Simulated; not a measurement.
# Ca_Sn (0) in a 72-atom cell of SnO2 (P4_2/mnm), part 2 of 2

One charge state (0) of a substitutional impurity in SnO2 (P4_2/mnm), run in a cell of 72 host atoms with 1 Sn taken out and 1 Ca put in.

Plane-wave PAW DFT, r2SCAN and PBEsol; relaxation and single points of a defect supercell.

So far: Set-up; Relaxation, r2SCAN.

## (3) Single point on the relaxed structure

Level of this step: plane-wave PAW DFT, r2SCAN; single point of a neutral defect supercell on the structure relaxed with r2SCAN; PAW set soft_1.

The relaxed structure is kept and the sampling changed to a 2×2×2 shifted mesh. This run also reports how far each state near the gap is spread.

The sampling is now a 2×2×2 shifted mesh.

q0.point/input.yaml reads:

```yaml
crystal:
  checkpoint: "../q0.relax.run"
  host: checkpoint
basis:
  ecutwfc: 500
  xc_grid: 2
hamiltonian:
  xc: r2scan
  pseudopotentials: { kind: paw, paw: { folder: soft_1 } }
kpoints:
  mp_grid: { grid: [2, 2, 2], shift: [0.5, 0.5, 0.5] }
scf:
  occupations: { method: fermi_dirac, width: 0.01 }
  max_iter: 80
output:
  forces: true
  eigenvalues: true
  charged_corrections:
    epsilon: [4.6, 4.6, 4.91]
    static_epsilon: [13.48, 13.48, 10.42]
    defect_position: [0.5, 0.5, 0.666667]
  eigenstates: { localisation: true }
  populations: true
  band_densities: [{ bands: [v1, v1] }, { bands: [c1, c1] }]
  write_density: true
  write_potential: true
  volumetric_format: npy
  elf: true
checkpoint:
  read: "../q0.relax.run"
  write: "../q0.point.run"
  compress: false
  write_wavefunctions: false
  write_every: 100000
```

Run with:

```console
$ dft run input.yaml --threads 8 --pin off --max-ram 15073MiB --backend cpu --events-out ev --progress --plain --runs-dir out
```

Numbers of over 12 decimals in the logs are rounded to 6 here.

What it wrote:

```text
[...]
crystal.checkpoint: the structure is that of <dir>, a `relax` run, at its step 5: its result, under r2scan at a charge of 0 e; 72 atoms read, 0 with a starting moment; crystal.structure_sha256 for this input is
[...]
Crystal: 72 atoms, lattice volume = 869.415 Å³
Basis set: ecut = 500 eV, 22119 PW (Γ), exchange–correlation on 144×144×144 points (8 copies of the dense FFT grid, shifted against one another)
Bands: 382, of which v1, the nominal top of the filled ones, is band 310 counted from 1 (309 counted from 0)
Symmetry: 1 space group operations
[...]
k-points: 4 of 8 (time reversal used)
[...]
Stability of the state it starts from, as read at its close in the unpolarized treatment: not read negative (Ritz values of 1 − χ₀K, real part plus size of imaginary part, from 1.1 to 1.3, by its mixing steps under no symmetry)
[...]
SCF iter  10: F=-168011.326142 eV  HF=-168011.326142 eV  |F-HF|=4.10e-9  |Δ(HF+E_count)|=   1.62e-8  Δρ=2.12e-6  dr2=3.43e-8  dr2_τ=7.88e-9  ethr=1.61e-11  ⟨swp⟩=17.5  Hψ=12790  notcnv=0
SCF 1 converged in 10 iterations: F = -168011.326142 eV  dr2 = 3.43e-8
[...]
SCF converged after 10 iterations
Free energy (F): -168011.326142 eV
[...]
Internal energy: -168011.326134 eV  (E = F + TS)
E sigma→0 (E₀):  -168011.326138 eV
Entropy (-TS):   -0.000008 eV (-0.000 meV/atom)
Fermi energy:    8.541027 eV
[...]
--- Forces (eV/Å), atoms counted from 1 ---
  atom   1  Sn    -0.00178999    -0.00344359    -0.01884499
  atom   2  Sn     0.00600802     0.00147946     0.01589393
  [... 15 atoms left out ...]
  atom  18  O     -0.00551333    -0.00443851    -0.00206276
  [... 9 atoms left out ...]
  atom  28  O      0.00837135     0.00341693     0.00683894
  [... 5 atoms left out ...]
  atom  34  O     -0.00326793    -0.00740700    -0.00731068
  [... 10 atoms left out ...]
  atom  45  O      0.00140352     0.00918059     0.00596776
  [... 5 atoms left out ...]
  atom  51  O     -0.00748220    -0.00395078    -0.00748013
  [... 2 atoms left out ...]
  atom  54  O     -0.00281964    -0.00039803    -0.00173866
  [... 1 atom left out ...]
  atom  56  Sn    -0.01474790    -0.01066522     0.01306151
  [... 5 atoms left out ...]
  atom  62  Sn     0.01668568     0.00556986    -0.01174785
  [... 5 atoms left out ...]
  atom  68  Ca    -0.00255039    -0.00197732     0.00063254
  [... 2 atoms left out ...]
  atom  71  O      0.00621356     0.00520670     0.00281779
  [... 1 atom left out ...]
  max |Σ_I F_I| component: 7.26e-4 eV/Å
--- Band table (eV) ---
[...]
[... further k-points left out ...]
--- Löwdin populations: 72 sites ---
  site symbol       q [e]
     0     Sn     12.1398
     1     Sn     12.1374
  [... 15 atoms left out ...]
    17      O      6.9176
  [... 9 atoms left out ...]
    27      O      6.9087
  [... 5 atoms left out ...]
    33      O      6.9084
  [... 10 atoms left out ...]
    44      O      6.9085
  [... 5 atoms left out ...]
    50      O      6.9087
  [... 2 atoms left out ...]
    53      O      6.8514
  [... 1 atom left out ...]
    55     Sn     12.1457
  [... 5 atoms left out ...]
    61     Sn     12.1458
  [... 5 atoms left out ...]
    67     Ca      8.2310
  [... 2 atoms left out ...]
    70      O      6.9178
  [... 1 atom left out ...]
  spilling = 0.005255 (of n_electrons = 620.000000)
--- Band densities, each state counted as filled ---
  window                                       electrons  max residual (eV)  cut levels
  bands: [v1, v1]                               2.000000             1.1e-9           0
  bands: [c1, c1]                               2.000000             1.5e-5           0
```

It took 2.1 min on 8 threads of Arm Neoverse V1, shared host; peak memory 7.4 GiB.

Reading the cycles: dr2 is the Hartree energy of the density residual (eV), the measure of convergence; HF is the Harris–Foulkes estimate of the energy, which meets the free energy F at convergence.

Under r2SCAN at a 2×2×2 shifted mesh the largest force component on this structure is 0.02 eV/Å.

From eigenstates.tsv, first k-point; energies on the run's zero. The participation number counts the atoms that a state is spread over, of 72; bands count from 0.

```tsv
spin	band	energy (eV)	occupation	participation	largest share on	share
both	304	8.218	2.00	25.0	O71	0.11
both	305	8.265	2.00	26.3	O34	0.07
both	306	8.293	2.00	26.4	O51	0.08
both	307	8.392	2.00	17.2	O18	0.11
both	308	8.392	2.00	17.7	O18	0.10
both	309	8.432	2.00	13.9	O45	0.12
both	310	8.654	0.00	32.5	O34	0.06
both	311	11.812	0.00	68.0	Sn1	0.02
both	312	13.220	0.00	46.3	Sn32	0.04
both	313	13.438	0.00	50.1	Sn13	0.04
both	314	13.526	0.00	59.3	Sn67	0.03
```

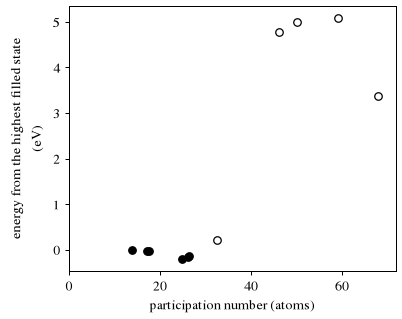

States next to the filling edge at the first k-point: energy against spread. Filled marks are occupied, open marks empty.

Under r2SCAN at the first k-point of a 2×2×2 shifted mesh, the highest filled state is spread over 14 of 72 atoms, and the lowest empty one, 0.22 eV above it, is spread over 33 of 72 atoms.

Löwdin populations of the atoms near the centre, and their excess over far atoms of the same element, which can also hold differences between inequivalent host sites (the log counts sites from 0):

```tsv
atom	distance from the centre (Å)	electrons	excess
Ca68	0.00	8.231	-
O71	2.19	6.918	0.064
O18	2.19	6.918	0.064
O51	2.24	6.909	0.055
O45	2.24	6.908	0.055
O34	2.25	6.908	0.055
O28	2.25	6.909	0.055
Sn56	3.21	12.146	0.008
```

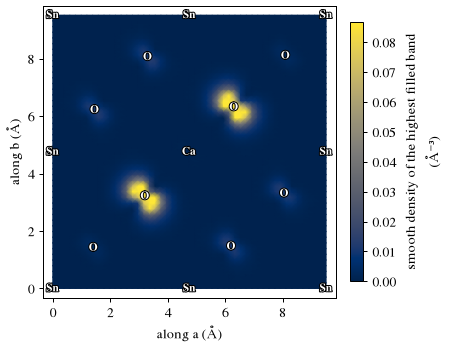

Smooth density of the highest filled band in the ab plane at fractional z = 0.667, through the centre, with atoms of Sn and O and Ca within 0.45 Å of it.

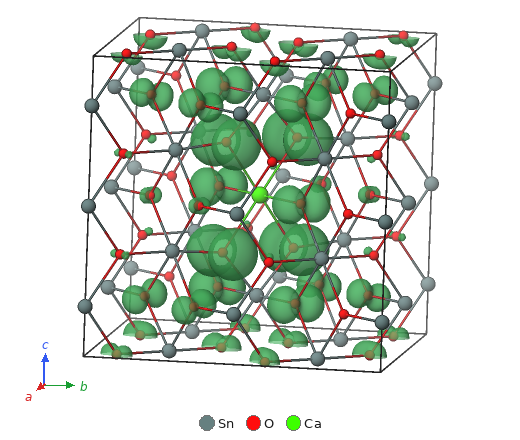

Surface of smooth density of the highest filled band = 0.01 Å⁻³, which holds about 70 % of the integral of its size.

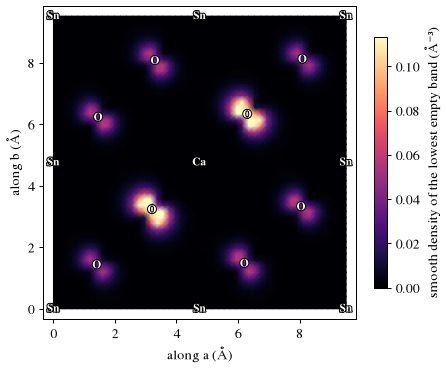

Smooth density of the lowest empty band in the ab plane at fractional z = 0.667, through the centre, with atoms of Sn and O and Ca within 0.45 Å of it.

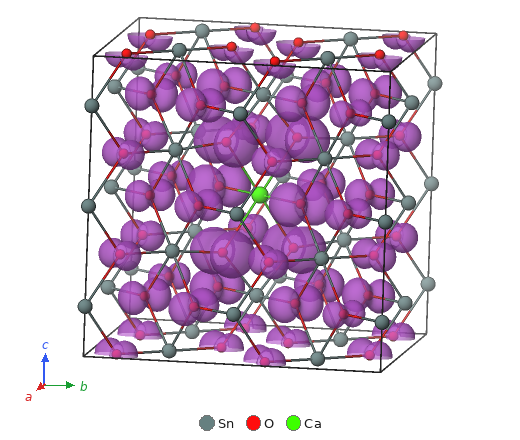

Surface of smooth density of the lowest empty band = 0.0078 Å⁻³, which holds about 70 % of the integral of its size.

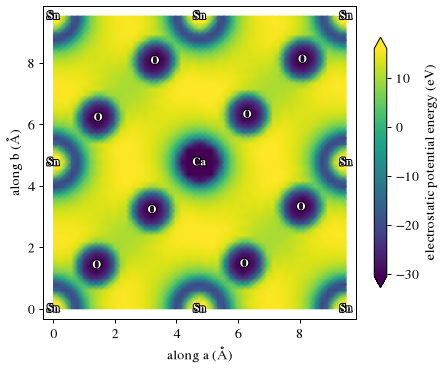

Electrostatic potential energy in the ab plane at fractional z = 0.667, through the centre, with atoms of Sn and O and Ca within 0.45 Å of it. With pseudopotentials it is smooth inside the atoms' cores, unlike the true potential.

## (4) Single point, PBEsol

PBEsol on the same structure is run to see how far the result rests on the functional, though not on the errors that semilocal functionals share; the sampling changes too, to one point at (¼, ¼, ¼), so differences hold both changes.

The sampling is now one point at (¼, ¼, ¼).

q0.pbesol/input.yaml reads:

```yaml
crystal:
  checkpoint: "../q0.relax.run"
  host: checkpoint
basis:
  ecutwfc: 420
  xc_grid: 2
hamiltonian:
  xc: pbesol
  pseudopotentials: { kind: paw, paw: { folder: soft_1 }, xc_functional: pbe }
kpoints:
  mp_grid: { grid: [1, 1, 1], shift: [0.25, 0.25, 0.25] }
scf:
  occupations: { method: fermi_dirac, width: 0.01 }
  max_iter: 80
output:
  forces: true
  eigenvalues: true
  charged_corrections:
    epsilon: [4.6, 4.6, 4.91]
    static_epsilon: [13.48, 13.48, 10.42]
    defect_position: [0.5, 0.5, 0.666667]
checkpoint:
  write: "../q0.pbesol.run"
  compress: false
  write_wavefunctions: false
  write_every: 100000
```

What it wrote:

```text
[...]
Crystal: 72 atoms, lattice volume = 869.415 Å³
Basis set: ecut = 420 eV, 16953 PW (Γ), exchange–correlation on 128×128×144 points (8 copies of the dense FFT grid, shifted against one another)
Bands: 382, of which v1, the nominal top of the filled ones, is band 310 counted from 1 (309 counted from 0)
Symmetry: 1 space group operations
[...]
k-points: 1
[...]
SCF iter   1: F=—  HF=-165572.699241 eV  |F-HF|=—  |Δ(HF+E_count)|=         —  Δρ=6.95e-2  dr2=4.82e1  ethr=3.10e-3  ⟨swp⟩=8.0  Hψ=1768  notcnv=0  defer=30
[...]
SCF iter   5: F=—  HF=-165560.781950 eV  |F-HF|=—  |Δ(HF+E_count)|=   1.22e-2  Δρ=7.89e-4  dr2=8.67e-3  ethr=1.45e-5  ⟨swp⟩=2.0  Hψ=630  notcnv=0  defer=45
[...]
--- Forces (eV/Å), atoms counted from 1 ---
  atom   1  Sn     0.01143644     0.00989758    -0.00269417
  atom   2  Sn     0.00141840    -0.00272483    -0.00731899
  [... 15 atoms left out ...]
  atom  18  O      0.13480941     0.13566112     0.00062133
  [... 9 atoms left out ...]
  atom  28  O      0.09334583    -0.09518559     0.15859671
  [... 5 atoms left out ...]
  atom  34  O      0.09531308    -0.09243090    -0.15873716
  [... 10 atoms left out ...]
  atom  45  O     -0.09710722     0.09417014     0.15741263
  [... 5 atoms left out ...]
  atom  51  O     -0.09242035     0.09462770    -0.15907366
  [... 2 atoms left out ...]
  atom  54  O     -0.02210425    -0.02238210    -0.00048157
  [... 1 atom left out ...]
  atom  56  Sn    -0.00625551    -0.00230115     0.02172394
  [... 5 atoms left out ...]
  atom  62  Sn     0.00810264    -0.00267892    -0.02070486
  [... 5 atoms left out ...]
  atom  68  Ca    -0.00212574    -0.00183882     0.00074852
  [... 2 atoms left out ...]
  atom  71  O     -0.13417097    -0.13486089     0.00010851
  [... 1 atom left out ...]
  max |Σ_I F_I| component: 9.71e-5 eV/Å
--- Band table (eV) ---
[...]
[key lines of the parts left out:]
SCF converged after 10 iterations
Free energy (F): -165560.785117 eV
Fermi energy:    8.835319 eV
```

Wall time 18 s (8 threads); peak memory 1.9 GiB; 2.2 min of CPU time.

Under PBEsol at one point at (¼, ¼, ¼) the largest force component on this structure is 0.16 eV/Å, so it isn't at rest in these settings. Filled and empty levels lie 0.22 eV apart, against 0.22 eV under r2SCAN at the same k-points.

## (5) Results

```yaml
charge: 0
total_moment: none, the run has no spin polarisation
energy_gained_in_the_first_finished_relaxation_of_this_state_as_set_up: 3.33 eV, from the randomly displaced start
largest_displacement_from_the_ideal_sites_r2scan: 0.18 Å
neighbours_of_ca68_r2scan: O 2.19, O 2.19, O 2.24, O 2.24, O 2.24, O 2.24 Å
move_of_ca68_off_its_site: 0.00 Å
highest_filled_state_at_the_first_k_point: spread over 14 of 72 atoms
lowest_empty_state_at_the_first_k_point: 0.22 eV above it, spread over 33 of 72 atoms
```

In words: At charge 0 the cell relaxes by 3.33 eV from its start (a figure that depends in part on that start) in its first finished relaxation; after the last one (r2SCAN) atoms stand up to 0.18 Å from the ideal sites; at the first k-point the highest filled state is spread over 14 of 72 atoms and the lowest empty one lies 0.22 eV above it. place-levels (r2SCAN) holds charge 0 at 0 μB (lowest) and 2 μB (0.01 eV over the lowest), and puts (0/−1) at 0.02 eV above the valence top, with a gap of 1.80 eV. The energy fell by 3.329 eV from the randomly displaced start; against the sites as typed, O45 ends farthest off, by 0.18 Å, once the mean shift is taken out. What this leaves open: r2SCAN makes the gap too small and tends to spread out bound carriers; spin–orbit coupling, which can matter with heavy atoms, is left out.

[Logs are printed without paths, hosts, clocks, repeated set-up lines and the standing remarks that a program may print on its own settings, such as how far it seeks lower states.]

[Hosts, paths, dates, database ids (printed as entryN), source tags and the programs' standing remarks are cut or masked in the printed files.]

[A defect's name tells the site on which it was built; relaxed atoms can leave that site.]

[For some hosts the program warned that the k-mesh of the response run may be too coarse for force constants and the static dielectric constant; such warnings are not shown here.]
